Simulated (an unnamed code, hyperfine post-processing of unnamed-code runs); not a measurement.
# LiMnPO4: isotropic lines and sites in a paramagnetic 7Li spectrum

Calculated values: DFT, PBEsol+U, plane-wave PAW, default files (PAW set soft_2), collinear spin, scalar-relativistic (unnamed code), contact and point-dipole shifts scaled to 320 K with Θ = 0 K (a pure Curie law); spin-only moments, above the ordering temperature.

```
Mn P O Li
1.0
     0.00000    5.65755    4.73549
     2.88212    0.00000    4.73549
     2.88212    5.65755    0.00000
Mn P O Li
2 2 8 2
Cartesian
  1.4411 2.8288 1.7646
  2.8821 5.6576 8.8679
  2.8821 5.6576 5.8759
  4.3232 8.4863 8.2437
  3.8172 6.4906 4.9692
  2.0441 6.5296 6.8703
  2.3761 7.6532 2.6015
  3.4852 1.9567 4.5026
  3.7201 4.7855 6.8703
  1.9471 4.8245 4.9692
  3.3881 3.6619 2.6015
  2.2791 9.3584 4.5026
  4.3232 8.4863 5.3810
  2.8821 5.6576 3.0133
```

7Li MAS at 9.4 T (155.6 MHz), 40 kHz, 320 K; contact and dipolar shift alone, no orbital or quadrupolar part; lines under 1.5 % of the strongest are left out. NMR lines, with heights relative to the strongest:

| position (ppm) | intensity |
| --- | --- |
| -1161.8 | 2.9 |
| -904.7 | 12 |
| -647.5 | 47 |
| -390.4 | 100 |
| -133.2 | 67 |
| 123.9 | 44 |
| 381.1 | 21 |
| 638.2 | 38 |
| 895.4 | 33 |
| 1152.5 | 32 |
| 1409.7 | 17 |
| 1666.8 | 7.0 |
| 1923.9 | 2.2 |

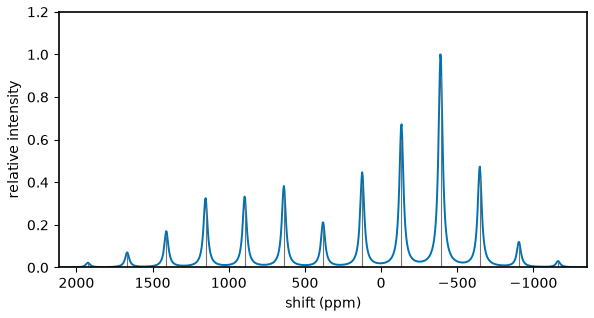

The NMR spectrum, broadened with Lorentzians of width 32 ppm; bars mark the lines.

**Question.** Which lines are isotropic ones rather than spinning sidebands, and which Li atoms give them?

Sidebands are spaced by 257 ppm (the spinning rate over the resonance of 155.6 MHz). An isotropic line need not be the tallest: it is the area-weighted centre of its own family of sidebands, and the one that stays put when the rate is changed. Isotropic shifts: 124 ppm for atom 13 and the 1 atom equivalent to it (4 Mn through links of 82 to 84° (4) and 99 to 102° (4)), reduced anisotropy 1513 ppm.

Run time: 12 s on 4 threads of Intel Xeon 6975P-C (Granite Rapids), shared host (unnamed code, SCF and fields at the nuclei, PBEsol+U, spin-polarised, LiMnPO4, 14 atoms, k-mesh 5×5×5, cutoff 420 eV).

[Logs are printed without paths, hosts, clocks, repeated set-up lines and the standing remarks that a program may print on its own settings, such as how far it seeks lower states.]

[Hosts, paths, dates, database ids (printed as entryN), source tags and the programs' standing remarks are cut or masked in the printed files.]
